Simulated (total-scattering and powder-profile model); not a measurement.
# When intensities mislead: texture in CdPS₃

CdPS₃, trigonal, space group R3̄ (No. 148), a = 6.253 Å and c = 20.201 Å (computed by DFT). The lines were simulated for Cu Kα₁ radiation, once for crystallites that point in all directions alike and once for a sample with a preferred orientation. Lines that stand closer than their width are drawn as one, and each pattern is scaled to its own strongest.

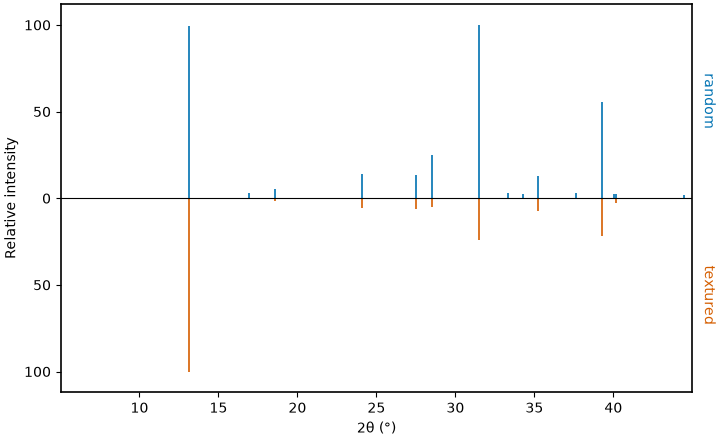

The clearest sign is the peak at 31.5°, (113): 100 % of the strongest in the random powder, 24 % in the textured one. The texture follows the March–Dollase function with parameter 0.7, under 1: crystallites lie mostly with (001) planes (on hexagonal axes) parallel to the sample's surface, as plates do, and reflections of planes near to them gain. The structure is taken as given: this run doesn't tell whether it is the form that the compound takes at room conditions.
